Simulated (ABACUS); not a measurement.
## Cr: single-point calculation at one volume of an equation of state (part 1 of 2)

System: Cr (Im-3m, 1 atom in the cell).
Method: Kohn-Sham DFT of a periodic cell, PBEsol, SPMS ONCV 1.0 PBE, spin-polarised (ABACUS 3.10.1).

The structure derives from a Materials Project entry. It belongs to a series of runs on one base structure; here: volume scaled by 0.94.

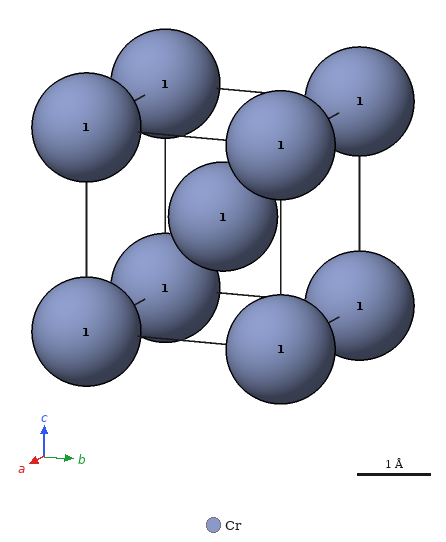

Fig. 1: The input geometry (spheres-only view of the cell 2 times as large as that of the calculation, set on its symmetry axes, seen slightly off an axis; atoms are numbered from 1 in the order of the input).

Input file
```python
"""ABACUS run from a structure file: ASE reads it, the script writes STRU, KPT and INPUT."""
import re
import subprocess
import spglib
from ase import Atoms
from ase.io import read
from ase.units import Bohr

atoms = read("Cr.cif")
cell, frac, numbers = spglib.standardize_cell((atoms.cell[:], atoms.get_scaled_positions(), atoms.numbers), to_primitive=True, symprec=1e-4)
atoms = Atoms(numbers=numbers, cell=cell, scaled_positions=frac, pbc=True)  # the primitive cell
atoms = atoms[(-atoms.numbers).argsort(kind="stable")]  # ABACUS lists atoms element by element
pseudo = {'Cr': '24_Cr_14_1.7_2.1_pbe_n_v1.0.upf'}
orbital = {}
magmoms = [3.0]
kmesh = [10, 10, 10]
params = {
    'suffix': 'Cr',
    'calculation': 'scf',
    'basis_type': 'pw',
    'pseudo_dir': './',
    'symmetry': 1,
    'dft_functional': 'pbesol',
    'ecutwfc': 95,
    'pseudo_rcut': 10,
    'nspin': 2,
    'nbands': 13,
    'ks_solver': 'dav',
    'smearing_method': 'fd',
    'smearing_sigma': 0.00367493,
    'scf_thr': 1e-08,
    'scf_nmax': 100,
    'mixing_type': 'broyden',
    'mixing_beta': 0.4,
    'cal_force': 1,
    'cal_stress': 1,
    'kpar': 4,
}

symbols = atoms.get_chemical_symbols()
elements = list(dict.fromkeys(symbols))
lines = ["ATOMIC_SPECIES"] + [f"{e} {atoms.get_masses()[symbols.index(e)]:.4f} {pseudo[e]}" for e in elements]
if orbital:
    lines += ["", "NUMERICAL_ORBITAL"] + [orbital[e] for e in elements]
lines += ["", "LATTICE_CONSTANT", f"{1 / Bohr:.10f}", "", "LATTICE_VECTORS"]
lines += [" ".join(f"{x:.10f}" for x in v) for v in atoms.cell]
lines += ["", "ATOMIC_POSITIONS", "Direct"]
for e in elements:
    lines += ["", e, "0.0", str(symbols.count(e))]
    for i, p in enumerate(atoms.get_scaled_positions(wrap=False)):
        if symbols[i] == e:
            mag = "" if magmoms is None else " mag " + " ".join(str(x) for x in (magmoms[i] if isinstance(magmoms[i], list) else [magmoms[i]]))
            lines.append(" ".join(f"{x:.10f}" for x in p) + " 1 1 1" + mag)
open("STRU", "w").write("\n".join(lines) + "\n")
open("KPT", "w").write("K_POINTS\n0\nGamma\n%d %d %d 0 0 0\n" % tuple(kmesh))
open("INPUT", "w").write("INPUT_PARAMETERS\n" + "".join(f"{k:<20s}{v}\n" for k, v in params.items()))

done = subprocess.run(['mpirun', '-np', '4', 'abacus'])
if done.returncode:
    raise SystemExit(done.returncode)
log = open("OUT.Cr/running_scf.log").read()
print("final energy (eV):", re.findall(r"FINAL_ETOT_IS (\S+)", log))
```

File Cr.cif
```
data_Cr
_cell_length_a 2.90829257
_cell_length_b 2.90829257
_cell_length_c 2.90829257
_cell_angle_alpha 90.00000000
_cell_angle_beta 90.00000000
_cell_angle_gamma 90.00000000
_space_group_name_H-M_alt 'Im-3m'
_space_group_name_Hall '-I 4 2 3'
_space_group_IT_number 229
loop_
_space_group_symop_operation_xyz
'x,y,z'
'-x,-y,-z'
'-y,x,z'
'y,-x,-z'
'-x,-y,z'
'x,y,-z'
'y,-x,z'
'-y,x,-z'
'x,-y,-z'
'-x,y,z'
'-y,-x,-z'
'y,x,z'
'-x,y,-z'
'x,-y,z'
'y,x,-z'
'-y,-x,z'
'z,x,y'
'-z,-x,-y'
'z,-y,x'
'-z,y,-x'
'z,-x,-y'
'-z,x,y'
'z,y,-x'
'-z,-y,x'
'-z,x,-y'
'z,-x,y'
'-z,-y,-x'
'z,y,x'
'-z,-x,y'
'z,x,-y'
'-z,y,x'
'z,-y,-x'
'y,z,x'
'-y,-z,-x'
'x,z,-y'
'-x,-z,y'
'-y,z,-x'
'y,-z,x'
'-x,z,y'
'x,-z,-y'
'-y,-z,x'
'y,z,-x'
'-x,-z,-y'
'x,z,y'
'y,-z,-x'
'-y,z,x'
'x,-z,y'
'-x,z,-y'
'x+1/2,y+1/2,z+1/2'
'-x+1/2,-y+1/2,-z+1/2'
'-y+1/2,x+1/2,z+1/2'
'y+1/2,-x+1/2,-z+1/2'
'-x+1/2,-y+1/2,z+1/2'
'x+1/2,y+1/2,-z+1/2'
'y+1/2,-x+1/2,z+1/2'
'-y+1/2,x+1/2,-z+1/2'
'x+1/2,-y+1/2,-z+1/2'
'-x+1/2,y+1/2,z+1/2'
'-y+1/2,-x+1/2,-z+1/2'
'y+1/2,x+1/2,z+1/2'
'-x+1/2,y+1/2,-z+1/2'
'x+1/2,-y+1/2,z+1/2'
'y+1/2,x+1/2,-z+1/2'
'-y+1/2,-x+1/2,z+1/2'
'z+1/2,x+1/2,y+1/2'
'-z+1/2,-x+1/2,-y+1/2'
'z+1/2,-y+1/2,x+1/2'
'-z+1/2,y+1/2,-x+1/2'
'z+1/2,-x+1/2,-y+1/2'
'-z+1/2,x+1/2,y+1/2'
'z+1/2,y+1/2,-x+1/2'
'-z+1/2,-y+1/2,x+1/2'
'-z+1/2,x+1/2,-y+1/2'
'z+1/2,-x+1/2,y+1/2'
'-z+1/2,-y+1/2,-x+1/2'
'z+1/2,y+1/2,x+1/2'
'-z+1/2,-x+1/2,y+1/2'
'z+1/2,x+1/2,-y+1/2'
'-z+1/2,y+1/2,x+1/2'
'z+1/2,-y+1/2,-x+1/2'
'y+1/2,z+1/2,x+1/2'
'-y+1/2,-z+1/2,-x+1/2'
'x+1/2,z+1/2,-y+1/2'
'-x+1/2,-z+1/2,y+1/2'
'-y+1/2,z+1/2,-x+1/2'
'y+1/2,-z+1/2,x+1/2'
'-x+1/2,z+1/2,y+1/2'
'x+1/2,-z+1/2,-y+1/2'
'-y+1/2,-z+1/2,x+1/2'
'y+1/2,z+1/2,-x+1/2'
'-x+1/2,-z+1/2,-y+1/2'
'x+1/2,z+1/2,y+1/2'
'y+1/2,-z+1/2,-x+1/2'
'-y+1/2,z+1/2,x+1/2'
'x+1/2,-z+1/2,y+1/2'
'-x+1/2,z+1/2,-y+1/2'
loop_
_atom_site_label
_atom_site_type_symbol
_atom_site_symmetry_multiplicity
_atom_site_Wyckoff_symbol
_atom_site_fract_x
_atom_site_fract_y
_atom_site_fract_z
_atom_site_occupancy
Cr1 Cr 2 a 0.0000000000 0.0000000000 0.0000000000 1
```

File INPUT
```
INPUT_PARAMETERS
suffix              Cr
calculation         scf
basis_type          pw
pseudo_dir          ./
symmetry            1
dft_functional      pbesol
ecutwfc             95
pseudo_rcut         10
nspin               2
nbands              13
ks_solver           dav
smearing_method     fd
smearing_sigma      0.00367493
scf_thr             1e-08
scf_nmax            100
mixing_type         broyden
mixing_beta         0.4
cal_force           1
cal_stress          1
kpar                4
```

File STRU
```
ATOMIC_SPECIES
Cr 51.9961 24_Cr_14_1.7_2.1_pbe_n_v1.0.upf

LATTICE_CONSTANT
1.8897261258

LATTICE_VECTORS
-1.4541462850 1.4541462850 1.4541462850
1.4541462850 -1.4541462850 1.4541462850
1.4541462850 1.4541462850 -1.4541462850

ATOMIC_POSITIONS
Direct

Cr
0.0
1
-0.0000000000 0.0000000000 0.0000000000 1 1 1 mag 3.0
```

File KPT
```
K_POINTS
0
Gamma
10 10 10 0 0 0
```

Hardware: 4 threads of Intel Xeon (Sapphire Rapids), 16 GiB of memory available, shared host.

Command:
```bash
OMP_NUM_THREADS=1 python run_abacus.py > log
```

Output
```
ABACUS v3.10.1

               Atomic-orbital Based Ab-initio Computation at UStc

 ------------------------------------------------------------------------------------

 READING GENERAL INFORMATION
                           global_out_dir = OUT.Cr/
                           global_in_card = INPUT
                               pseudo_dir = ./
                              orbital_dir =
                                    DSIZE = 4
                                    GSIZE = 1

 READING UNITCELL INFORMATION
                                    ntype = 1
                  lattice constant (Bohr) = 1.88973
              lattice constant (Angstrom) = 1

 READING ATOM TYPE 1
                               atom label = Cr
                      L=0, number of zeta = 1
                      L=1, number of zeta = 1
                      L=2, number of zeta = 1
             number of atom for this type = 1
               magnetization of element 1 = 3

                        TOTAL ATOM NUMBER = 1
DIRECT COORDINATES
    atom                   x                   y                   z     mag                  vx                  vy                  vz
taud_Cr1            0.0000000000        0.0000000000        0.0000000000  3.0000        0.0000000000        0.0000000000        0.0000000000

                          Volume (Bohr^3) = 83.0005
                             Volume (A^3) = 12.2994

 Lattice vectors: (Cartesian coordinate: in unit of a_0)
             -1.45415            +1.45415            +1.45415
             +1.45415            -1.45415            +1.45415
             +1.45415            +1.45415            -1.45415
 Reciprocal vectors: (Cartesian coordinate: in unit of 2 pi/a_0)
                   +0           +0.343844           +0.343844
            +0.343844                  +0           +0.343844
            +0.343844           +0.343844                  +0
 The esolver type has been set to : ksdft_pw

                PAO radial cut off (Bohr) = 10

 Read in pseudopotential file is 24_Cr_14_1.7_2.1_pbe_n_v1.0.upf
                     pseudopotential type = NC
          exchange-correlation functional = PBE
                 nonlocal core correction = 1
                        valence electrons = 14
                                     lmax = 2
                           number of zeta = 4
                     number of projectors = 6
                           L of projector = 0
                           L of projector = 0
                           L of projector = 1
                           L of projector = 1
                           L of projector = 2
                           L of projector = 2
 XC functional updated to : pbesol
          exchange-correlation functional = PBESOL
     initial pseudo atomic orbital number = 10
 The readin total magnetization is 3

 SETUP THE ELECTRONS NUMBER
            electron number of element Cr = 14
      total electron number of element Cr = 14
            AUTOSET number of electrons:  = 14
                           occupied bands = 7
                                   NBANDS = 13
                                   NLOCAL = 9

%%%%%%%%%%%%%%%%%%%%%%%%%%%%%%%%%%%%%%%%%%%%%%%%%%%%%%%%%%%%%%%%%%%%%%%%%%%%%%%%%%%%%%%%%%%%%%%%%%%%%%%%%%
 Warning: the number of valence electrons in pseudopotential > 6 for Cr: [Ar] 3d5 4s1
 Pseudopotentials with additional electrons can yield (more) accurate outcomes, but may be less efficient.
 If you're confident that your chosen pseudopotential is appropriate, you can safely ignore this warning.
%%%%%%%%%%%%%%%%%%%%%%%%%%%%%%%%%%%%%%%%%%%%%%%%%%%%%%%%%%%%%%%%%%%%%%%%%%%%%%%%%%%%%%%%%%%%%%%%%%%%%%%%%%

 SETUP THE PLANE WAVE BASIS
 energy cutoff for charge/potential (unit:Ry) = 380
            fft grid for charge/potential = [ 30, 30, 30 ]
                        fft grid division = [ 1, 1, 1 ]
        big fft grid for charge/potential = [ 30, 30, 30 ]
                                     nbxx = 27000
                                     nrxx = 27000

 SETUP PLANE WAVES FOR CHARGE/POTENTIAL
                    number of plane waves = 10425
                         number of sticks = 645

 PARALLEL PW FOR CHARGE/POTENTIAL
     PROC   COLUMNS(POT)             PW
        1            645          10425
 --------------- sum -------------------
        1            645          10425
                            number of |g| = 135
                                  max |g| = 34.2864
                                  min |g| = 0

----------- Double Check Mixing Parameters Begin ------------
mixing_type: broyden
mixing_beta: 0.4
mixing_gg0: 1
mixing_gg0_min: 0.1
mixing_beta_mag: 1.6
mixing_gg0_mag: 0
mixing_ndim: 8
----------- Double Check Mixing Parameters End ------------

 LATTICE VECTORS: (CARTESIAN COORDINATE: IN UNIT OF A0)
             -1.45415            +1.45415            +1.45415
             +1.45415            -1.45415            +1.45415
             +1.45415            +1.45415            -1.45415
                       right hand lattice = 1
                                   NORM_A = 2.51866
                                   NORM_B = 2.51866
                                   NORM_C = 2.51866
                           ALPHA (DEGREE) = 109.471
                           BETA  (DEGREE) = 109.471
                           GAMMA (DEGREE) = 109.471

 The lattice vectors have been changed (STRU_SIMPLE.cif)

(for optimal symmetric configuration:)
                             BRAVAIS TYPE = 2
                     BRAVAIS LATTICE NAME = 02. Cubic I (body-centered)
                                    ibrav = 2
                                    IBRAV = 2
                                  BRAVAIS = BODY CENTERED CUBIC
                       LATTICE CONSTANT A = 2.90829
Original cell was already a primitive cell.
                        ROTATION MATRICES = 48
              PURE POINT GROUP OPERATIONS = 48
                   SPACE GROUP OPERATIONS = 48
                              POINT GROUP = O_h
               POINT GROUP IN SPACE GROUP = O_h

 SETUP K-POINTS
                                    nspin = 2
                   Input type of k points = Monkhorst-Pack(Gamma)
                                   nkstot = 1000
                       right hand lattice = 1
(for reciprocal lattice: )
                             BRAVAIS TYPE = 3
                     BRAVAIS LATTICE NAME = 03. Cubic F (face-centered)
                                    ibrav = 3
                       right hand lattice = 1
(for k-lattice: )
                             BRAVAIS TYPE = 3
                     BRAVAIS LATTICE NAME = 03. Cubic F (face-centered)
                                    ibrav = 3
                       right hand lattice = 1
                        ROTATION MATRICES = 48
                               nkstot_ibz = 47
K-POINTS REDUCTION ACCORDING TO SYMMETRY
     IBZ    DIRECT_X    DIRECT_Y    DIRECT_Z  WEIGHT  ibz2bz
       1  0.00000000  0.00000000  0.00000000  0.0010       0
       2 -0.10000000  0.10000000  0.00000000  0.0120       1
       3 -0.20000000  0.20000000  0.00000000  0.0120       2
       4 -0.30000000  0.30000000  0.00000000  0.0120       3
       5 -0.40000000  0.40000000  0.00000000  0.0120       4
       6  0.50000000  0.50000000  0.00000000  0.0060       5
       7  0.10000000  0.10000000 -0.20000000  0.0240      11
       8 -0.10000000 -0.20000000  0.30000000  0.0480      12
       9 -0.40000000  0.30000000  0.10000000  0.0480      13
      10  0.50000000  0.40000000  0.10000000  0.0480      14
      11 -0.20000000 -0.20000000  0.40000000  0.0240      22
      12  0.50000000  0.30000000  0.20000000  0.0480      23
      13  0.40000000  0.40000000  0.20000000  0.0240      24
      14  0.40000000  0.30000000  0.30000000  0.0240      33
      15 -0.10000000 -0.10000000  0.30000000  0.0080     111
      16 -0.10000000 -0.20000000  0.40000000  0.0240     112
      17  0.50000000  0.30000000  0.10000000  0.0240     113
      18  0.40000000  0.40000000  0.10000000  0.0120     114
      19 -0.10000000  0.10000000  0.10000000  0.0060     119
      20  0.50000000  0.20000000  0.20000000  0.0240     122
      21  0.40000000  0.30000000  0.20000000  0.0480     123
      22 -0.20000000  0.20000000  0.10000000  0.0240     128
      23  0.30000000  0.30000000  0.30000000  0.0080     133
      24 -0.30000000  0.30000000  0.10000000  0.0240     137
      25 -0.30000000  0.20000000  0.20000000  0.0240     138
      26 -0.40000000  0.40000000  0.10000000  0.0240     146
      27 -0.40000000  0.30000000  0.20000000  0.0480     147
      28  0.50000000  0.50000000  0.10000000  0.0120     155
      29  0.50000000  0.40000000  0.20000000  0.0480     156
      30  0.50000000  0.30000000  0.30000000  0.0240     157
[... 17 further k points ...]

                               nkstot now = 47
[... K-POINTS DIRECT COORDINATES: 47 rows ...]

           k-point number in this process = 12
       minimum distributed K point number = 11
[... stars of the k points ...]
                             nks(nspin=2) = 24
                          nkstot(nspin=2) = 94

[... K-POINTS CARTESIAN COORDINATES: 24 rows ...]

[... K-POINTS DIRECT COORDINATES: 24 rows ...]

 SETUP PLANE WAVES FOR WAVE FUNCTIONS
     energy cutoff for wavefunc (unit:Ry) = 95
              fft grid for wave functions = [ 30, 30, 30 ]
                    number of plane waves = 1961
                         number of sticks = 213

 PARALLEL PW FOR WAVE FUNCTIONS
     PROC   COLUMNS(POT)             PW
        1            213           1961
 --------------- sum -------------------
        1            213           1961

 SETUP NONLOCAL PSEUDOPOTENTIALS IN PLANE WAVE BASIS
 Cr non-local projectors:
 projector 1 L=0
 projector 2 L=0
 projector 3 L=1
 projector 4 L=1
 projector 5 L=2
 projector 6 L=2
      TOTAL NUMBER OF NONLOCAL PROJECTORS = 18

 Init Non-Local PseudoPotential table :
 Init Non-Local-Pseudopotential done.

                                     npwx = 1312

 Make real space PAO into reciprocal space.
       max mesh points in Pseudopotential = 1001
     dq(describe PAO in reciprocal space) = 0.01
                                    max q = 1174
```
